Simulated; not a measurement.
# AlAsH₂ (triplet): PBE, r2SCAN, PBE0, B3LYP, r2SCAN0, wB97M-V over vertical spin and charge gaps, cc-pVDZ

How well do these functionals follow the top wave-function level for AlAsH₂ (triplet) over vertical spin and charge gaps?

The runs use an electronic-structure code, Gaussian basis; cc-pVDZ, all electrons in the functionals.

To be run: PBE, r2SCAN, PBE0, B3LYP, r2SCAN0, wB97M-V, at charge 0, triplet; charge 0, singlet; charge 0, quintet; charge 1, doublet; charge 1, quartet (not every functional at every point).

12 further runs of the same task are left out: 9 for a known fault of the program, 3 set aside as unsound or not needed.

**1. The geometry**

The geometry is a PBE0/def2-TZVP stationary point (not a proven minimum). No spin-orbit coupling is included. The filled d shell of As may be among the frozen orbitals whatever the setting's name suggests; the logs give the count.

4 atoms, charge 0, spin multiplicity 3.

Atoms are counted from 1 here; the program's logs count them from 0.

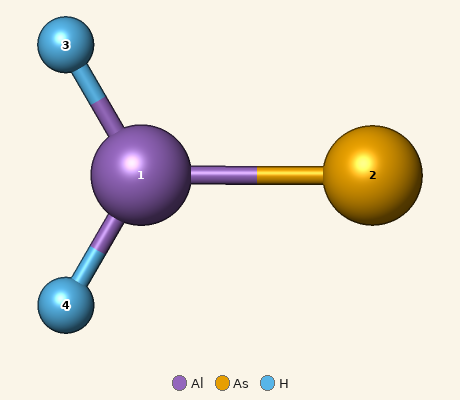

The structure; aluminium purple, arsenic amber, hydrogen blue; atoms are numbered from 1 in the order of the file.

Coordinates:

```xyz
4
charge 0, multiplicity 3
Al    0.0000    0.0000    1.7403
As    0.0000    0.0000   -0.6949
H     0.0000    1.3758    2.5343
H     0.0000   -1.3758    2.5343
```

No dispersion term is added; wB97M-V holds VV10 nonlocal correlation. B3LYP takes the VWN-RPA correlation.

The geometry shown and the zero of energy belong to the point charge 0, triplet. The yardstick, RCCSDTQ, and other wave-function levels (R restricted, U unrestricted, valence and pair active spaces) come from earlier runs.

**2. PBE, charge 0, triplet**

File in.yaml:

```yaml
crystal:
  periodic: [false, false, false]
  atoms:
    - {symbol: Al, position_ang: [0.000000, 0.000000, 1.740252]}
    - {symbol: As, position_ang: [0.000000, 0.000000, -0.694906]}
    - {symbol: H, position_ang: [0.000000, 1.375836, 2.534270]}
    - {symbol: H, position_ang: [0.000000, -1.375836, 2.534270]}
basis:
  gaussian: {orbitals: cc-pVDZ}
magnetization: {spin_polarized: true, initial_magnetization: 2}
hamiltonian: {xc: {name: PBE}}
output: {orbitals: {seedname: orbitals}}
```

The run is started by

```bash
dft run in.yaml --threads 1 --pin off --events-out ev --progress --plain --max-ram 3968MiB --backend cpu
```

The log of the run (excerpt; [...] marks lines left out):

```text
Functional definition: PBE
  name "PBE"
  cite "Perdew, Burke & Ernzerhof, Phys. Rev. Lett. 77, 3865 (1996) doi:10.1103/PhysRevLett.77.3865"
  parent pbe
[...]
595 factors; integrals over basis functions are off by at most 9.8e-4 eV
[...]
mean field -67455.46812299 eV, -2478.9427305614 hartree, gradient 3.5e-5 eV, S^2 2.003164; 0 other end points of the search recorded, 0 dependent functions left out
reference -67455.46815862 eV, -2478.9427318707 hartree; 25, 23 occupied and 30, 32 virtual orbitals, 595 factors
Total energy: -67455.46815862 eV, -2478.9427318707 hartree
```

Wall time 1.4 s (1 thread of AMD EPYC 7R13, shared host).

From the report: ⟨S²⟩ of the determinant 2.003 (pure triplet: 2.00).

**3. PBE, charge 0, singlet**

Changes to in.yaml since step 2:

```diff
@@ -9,3 +9,3 @@
   gaussian: {orbitals: cc-pVDZ}
-magnetization: {spin_polarized: true, initial_magnetization: 2}
+magnetization: {spin_polarized: true, initial_magnetization: 0}
 hamiltonian: {xc: {name: PBE}}
```

Launched as before.

The log of the run (excerpt; [...] marks lines left out):

```text
Functional definition: PBE
  name "PBE"
  cite "Perdew, Burke & Ernzerhof, Phys. Rev. Lett. 77, 3865 (1996) doi:10.1103/PhysRevLett.77.3865"
  parent pbe
[...]
595 factors; integrals over basis functions are off by at most 9.8e-4 eV
[...]
mean field -67455.19321777 eV, -2478.9326279809 hartree, gradient 5.1e-6 eV, S^2 0.950459; 16 other end points of the search recorded, 0 dependent functions left out
reference -67455.19325240 eV, -2478.9326292536 hartree; 24, 24 occupied and 31, 31 virtual orbitals, 595 factors
Total energy: -67455.19325240 eV, -2478.9326292536 hartree
```

It took 11 s on 1 thread of AMD EPYC 7R13, shared host.

From the report: ⟨S²⟩ of the determinant 0.950 (pure singlet: 0.00). The determinant is far from a pure spin state, so its energy mixes those of several spin states (harmless only where they are near-degenerate, as at dissociation).

From charge 0, triplet: +0.275 eV.

**4. PBE, charge 0, quintet**

Changes to in.yaml since step 3:

```diff
@@ -9,3 +9,3 @@
   gaussian: {orbitals: cc-pVDZ}
-magnetization: {spin_polarized: true, initial_magnetization: 0}
+magnetization: {spin_polarized: true, initial_magnetization: 4}
 hamiltonian: {xc: {name: PBE}}
```

The command is unchanged.

The log of the run (excerpt; [...] marks lines left out):

```text
Functional definition: PBE
  name "PBE"
  cite "Perdew, Burke & Ernzerhof, Phys. Rev. Lett. 77, 3865 (1996) doi:10.1103/PhysRevLett.77.3865"
  parent pbe
[...]
595 factors; integrals over basis functions are off by at most 9.8e-4 eV
[...]
mean field -67451.89442592 eV, -2478.8113996164 hartree, gradient 1.9e-5 eV, S^2 6.002359; 7 other end points of the search recorded, 0 dependent functions left out
reference -67451.89446577 eV, -2478.8114010810 hartree; 26, 22 occupied and 29, 33 virtual orbitals, 595 factors
Total energy: -67451.89446577 eV, -2478.8114010810 hartree
```

It took 4.3 s on 1 thread of AMD EPYC 7R13, shared host.

From the report: ⟨S²⟩ of the determinant 6.002 (pure quintet: 6.00).

From charge 0, triplet: +3.574 eV.

**5. PBE, charge 1, doublet**

Changes to in.yaml since step 4:

```diff
@@ -9,3 +9,4 @@
   gaussian: {orbitals: cc-pVDZ}
-magnetization: {spin_polarized: true, initial_magnetization: 4}
+total_charge: 1
+magnetization: {spin_polarized: true, initial_magnetization: 1}
 hamiltonian: {xc: {name: PBE}}
```

Launched as before.

The log of the run (excerpt; [...] marks lines left out):

```text
Functional definition: PBE
  name "PBE"
  cite "Perdew, Burke & Ernzerhof, Phys. Rev. Lett. 77, 3865 (1996) doi:10.1103/PhysRevLett.77.3865"
  parent pbe
[...]
595 factors; integrals over basis functions are off by at most 9.8e-4 eV
[...]
mean field -67446.58823200 eV, -2478.6164005867 hartree, gradient 7.3e-6 eV, S^2 0.865186; 20 other end points of the search recorded, 0 dependent functions left out
reference -67446.58826998 eV, -2478.6164019821 hartree; 24, 23 occupied and 31, 32 virtual orbitals, 595 factors
Total energy: -67446.58826998 eV, -2478.6164019821 hartree
```

Wall time 12 s (1 thread of AMD EPYC 7R13, shared host).

From the report: ⟨S²⟩ of the determinant 0.865 (pure doublet: 0.75).

From charge 0, triplet: +8.880 eV.

**6. PBE, charge 1, quartet**

Changes to in.yaml since step 5:

```diff
@@ -10,3 +10,3 @@
 total_charge: 1
-magnetization: {spin_polarized: true, initial_magnetization: 1}
+magnetization: {spin_polarized: true, initial_magnetization: 3}
 hamiltonian: {xc: {name: PBE}}
```

The command is unchanged.

The log of the run (excerpt; [...] marks lines left out):

```text
Functional definition: PBE
  name "PBE"
  cite "Perdew, Burke & Ernzerhof, Phys. Rev. Lett. 77, 3865 (1996) doi:10.1103/PhysRevLett.77.3865"
  parent pbe
[...]
595 factors; integrals over basis functions are off by at most 9.8e-4 eV
[...]
mean field -67446.44091672 eV, -2478.6109868497 hartree, gradient 1.5e-5 eV, S^2 3.751775; 3 other end points of the search recorded, 0 dependent functions left out
reference -67446.44095586 eV, -2478.6109882882 hartree; 25, 22 occupied and 30, 33 virtual orbitals, 595 factors
Total energy: -67446.44095586 eV, -2478.6109882882 hartree
```

Run time: 2.5 s. Hardware: 1 thread of AMD EPYC 7R13, shared host.

From the report: ⟨S²⟩ of the determinant 3.752 (pure quartet: 3.75).

From charge 0, triplet: +9.027 eV.

**7. r2SCAN, charge 0, triplet**

Changes to in.yaml since step 6:

```diff
@@ -9,5 +9,3 @@
   gaussian: {orbitals: cc-pVDZ}
-total_charge: 1
-magnetization: {spin_polarized: true, initial_magnetization: 3}
-hamiltonian: {xc: {name: PBE}}
-output: {orbitals: {seedname: orbitals}}
+magnetization: {spin_polarized: true, initial_magnetization: 2}
+hamiltonian: {xc: {name: r2SCAN}}
```

Launched as before.

The log of the run (excerpt; [...] marks lines left out):

```text
Functional definition: r2SCAN
  name "r2SCAN"
  cite "Furness, Kaplan, Ning, Perdew & Sun, J. Phys. Chem. Lett. 11, 8208 (2020) doi:10.1021/acs.jpclett.0c02405"
  cite "Furness, Kaplan, Ning, Perdew & Sun, J. Phys. Chem. Lett. 11, 9248 (2020) doi:10.1021/acs.jpclett.0c03077"
  parent r2scan
[...]
595 factors; integrals over basis functions are off by at most 9.8e-4 eV
[...]
mean field -67467.51677970 eV, -2479.3855105286 hartree, gradient 5.4e-5 eV, S^2 2.006193; 0 other end points of the search recorded, 0 dependent functions left out
reference -67467.51679326 eV, -2479.3855110270 hartree; 25, 23 occupied and 30, 32 virtual orbitals, 595 factors
Total energy: -67467.51679326 eV, -2479.3855110270 hartree
```

Wall time 2.8 s (1 thread of AMD EPYC 7R13, shared host).

From the report: ⟨S²⟩ of the determinant 2.006 (pure triplet: 2.00).

**8. r2SCAN, charge 0, singlet**

Changes to in.yaml since step 7:

```diff
@@ -9,3 +9,4 @@
   gaussian: {orbitals: cc-pVDZ}
-magnetization: {spin_polarized: true, initial_magnetization: 2}
+magnetization: {spin_polarized: true, initial_magnetization: 0}
 hamiltonian: {xc: {name: r2SCAN}}
+output: {forces: true}
```

Launched as before.

The log of the run:

```text
Functional definition: r2SCAN
  name "r2SCAN"
  cite "Furness, Kaplan, Ning, Perdew & Sun, J. Phys. Chem. Lett. 11, 8208 (2020) doi:10.1021/acs.jpclett.0c02405"
  cite "Furness, Kaplan, Ning, Perdew & Sun, J. Phys. Chem. Lett. 11, 9248 (2020) doi:10.1021/acs.jpclett.0c03077"
  parent r2scan
  parameter k0 = 0.174
  parameter k1 = 0.065
  parameter a1 = 4.9479
  exchange = r2scan_x(k0 = k0, k1 = k1, a1 = a1)
  correlation = r2scan_c
595 factors; integrals over basis functions are off by at most 9.8e-4 eV
mean field evaluation 1: about -67465.9002 eV, gradient 7.3e0 eV
mean field evaluation 2: about -67464.3828 eV, gradient 1.3e1 eV
mean field evaluation 4: about -67466.3639 eV, gradient 3.3e0 eV
mean field evaluation 8: about -67465.4820 eV, gradient 4.0e0 eV
mean field evaluation 16: about -67467.2438 eV, gradient 8.0e-2 eV
mean field evaluation 32: about -67466.4648 eV, gradient 3.6e-3 eV
mean field evaluation 64: about -67466.3018 eV, gradient 3.6e0 eV
mean field evaluation 96: about -67467.1427 eV, gradient 1.9e0 eV
mean field -67467.24382138 eV, -2479.3754794953 hartree, gradient 1.6e-7 eV, S^2 0.977774; 13 other end points of the search recorded, 0 dependent functions left out
the calculation of the forces begins
reference -67467.24383470 eV, -2479.3754799848 hartree; 24, 24 occupied and 31, 31 virtual orbitals, 595 factors
Total energy: -67467.24383470 eV, -2479.3754799848 hartree
Atom 0 at     0.000000     0.000000     1.740252 Å, force     0.000000     0.000000    -0.145514 eV/Å
Atom 1 at     0.000000     0.000000    -0.694906 Å, force    -0.000000    -0.000000     0.060869 eV/Å
Atom 2 at     0.000000     1.375836     2.534270 Å, force     0.000000     0.103366     0.042322 eV/Å
Atom 3 at     0.000000    -1.375836     2.534270 Å, force    -0.000000    -0.103366     0.042322 eV/Å
Dipole moment:     0.000000    -0.000000     0.055473 e Å
```

It took 30 s on 1 thread of AMD EPYC 7R13, shared host.

From the report: ⟨S²⟩ of the determinant 0.978 (pure singlet: 0.00). The determinant is far from a pure spin state, so its energy mixes those of several spin states (harmless only where they are near-degenerate, as at dissociation).

From charge 0, triplet: +0.273 eV.

**9. r2SCAN, charge 0, quintet**

Changes to in.yaml since step 8:

```diff
@@ -9,4 +9,3 @@
   gaussian: {orbitals: cc-pVDZ}
-magnetization: {spin_polarized: true, initial_magnetization: 0}
+magnetization: {spin_polarized: true, initial_magnetization: 4}
 hamiltonian: {xc: {name: r2SCAN}}
-output: {forces: true}
```

Same command.

The log of the run (excerpt; [...] marks lines left out):

```text
Functional definition: r2SCAN
  name "r2SCAN"
  cite "Furness, Kaplan, Ning, Perdew & Sun, J. Phys. Chem. Lett. 11, 8208 (2020) doi:10.1021/acs.jpclett.0c02405"
  cite "Furness, Kaplan, Ning, Perdew & Sun, J. Phys. Chem. Lett. 11, 9248 (2020) doi:10.1021/acs.jpclett.0c03077"
  parent r2scan
[...]
595 factors; integrals over basis functions are off by at most 9.8e-4 eV
[...]
mean field -67463.86228592 eV, -2479.2512103593 hartree, gradient 1.3e-5 eV, S^2 6.005803; 7 other end points of the search recorded, 0 dependent functions left out
reference -67463.86230059 eV, -2479.2512108984 hartree; 26, 22 occupied and 29, 33 virtual orbitals, 595 factors
Total energy: -67463.86230059 eV, -2479.2512108984 hartree
```

Wall time 10 s (1 thread of AMD EPYC 7R13, shared host).

From the report: ⟨S²⟩ of the determinant 6.006 (pure quintet: 6.00).

From charge 0, triplet: +3.654 eV.

**10. r2SCAN, charge 1, doublet**

Changes to in.yaml since step 9:

```diff
@@ -9,3 +9,4 @@
   gaussian: {orbitals: cc-pVDZ}
-magnetization: {spin_polarized: true, initial_magnetization: 4}
+total_charge: 1
+magnetization: {spin_polarized: true, initial_magnetization: 1}
 hamiltonian: {xc: {name: r2SCAN}}
```

Same command.

The log of the run (excerpt; [...] marks lines left out):

```text
Functional definition: r2SCAN
  name "r2SCAN"
  cite "Furness, Kaplan, Ning, Perdew & Sun, J. Phys. Chem. Lett. 11, 8208 (2020) doi:10.1021/acs.jpclett.0c02405"
  cite "Furness, Kaplan, Ning, Perdew & Sun, J. Phys. Chem. Lett. 11, 9248 (2020) doi:10.1021/acs.jpclett.0c03077"
  parent r2scan
[...]
595 factors; integrals over basis functions are off by at most 9.8e-4 eV
[...]
mean field -67458.40391684 eV, -2479.0506189953 hartree, gradient 5.1e-6 eV, S^2 1.223804; 20 other end points of the search recorded, 0 dependent functions left out
reference -67458.40393049 eV, -2479.0506194969 hartree; 24, 23 occupied and 31, 32 virtual orbitals, 595 factors
Total energy: -67458.40393049 eV, -2479.0506194969 hartree
```

Wall time 26 s (1 thread of AMD EPYC 7R13, shared host).

From the report: ⟨S²⟩ of the determinant 1.224 (pure doublet: 0.75).

From charge 0, triplet: +9.113 eV.

**11. r2SCAN, charge 1, quartet**

Changes to in.yaml since step 10:

```diff
@@ -10,3 +10,3 @@
 total_charge: 1
-magnetization: {spin_polarized: true, initial_magnetization: 1}
+magnetization: {spin_polarized: true, initial_magnetization: 3}
 hamiltonian: {xc: {name: r2SCAN}}
```

The command is unchanged.

The log of the run (excerpt; [...] marks lines left out):

```text
Functional definition: r2SCAN
  name "r2SCAN"
  cite "Furness, Kaplan, Ning, Perdew & Sun, J. Phys. Chem. Lett. 11, 8208 (2020) doi:10.1021/acs.jpclett.0c02405"
  cite "Furness, Kaplan, Ning, Perdew & Sun, J. Phys. Chem. Lett. 11, 9248 (2020) doi:10.1021/acs.jpclett.0c03077"
  parent r2scan
[...]
595 factors; integrals over basis functions are off by at most 9.8e-4 eV
[...]
mean field -67458.36333777 eV, -2479.0491277420 hartree, gradient 9.1e-6 eV, S^2 3.754459; 4 other end points of the search recorded, 0 dependent functions left out
reference -67458.36335163 eV, -2479.0491282514 hartree; 25, 22 occupied and 30, 33 virtual orbitals, 595 factors
Total energy: -67458.36335163 eV, -2479.0491282514 hartree
```

Run time: 6.5 s. Hardware: 1 thread of AMD EPYC 7R13, shared host.

From the report: ⟨S²⟩ of the determinant 3.754 (pure quartet: 3.75).

From charge 0, triplet: +9.153 eV.

**12. PBE0, charge 0, triplet**

Changes to in.yaml since step 11:

```diff
@@ -9,4 +9,4 @@
   gaussian: {orbitals: cc-pVDZ}
-total_charge: 1
-magnetization: {spin_polarized: true, initial_magnetization: 3}
-hamiltonian: {xc: {name: r2SCAN}}
+magnetization: {spin_polarized: true, initial_magnetization: 2}
+hamiltonian: {xc: {name: PBE0}}
+output: {orbitals: {seedname: orbitals}}
```

Same command.

The log of the run (excerpt; [...] marks lines left out):

```text
Functional definition: PBE0
  name "PBE0"
  cite "Adamo & Barone, J. Chem. Phys. 110, 6158 (1999) doi:10.1063/1.478522"
  cite "Perdew, Burke & Ernzerhof, Phys. Rev. Lett. 77, 3865 (1996) doi:10.1103/PhysRevLett.77.3865"
  parent pbe
[...]
595 factors; integrals over basis functions are off by at most 9.8e-4 eV
[...]
mean field -67458.06461932 eV, -2479.0381500416 hartree, gradient 4.4e-5 eV, S^2 2.004378; 1 other end points of the search recorded, 0 dependent functions left out
reference -67458.06464612 eV, -2479.0381510264 hartree; 25, 23 occupied and 30, 32 virtual orbitals, 595 factors
Total energy: -67458.06464612 eV, -2479.0381510264 hartree
```

It took 1.9 s on 1 thread of AMD EPYC 7R13, shared host.

From the report: ⟨S²⟩ of the determinant 2.004 (pure triplet: 2.00).

[end of part 1 of 3]
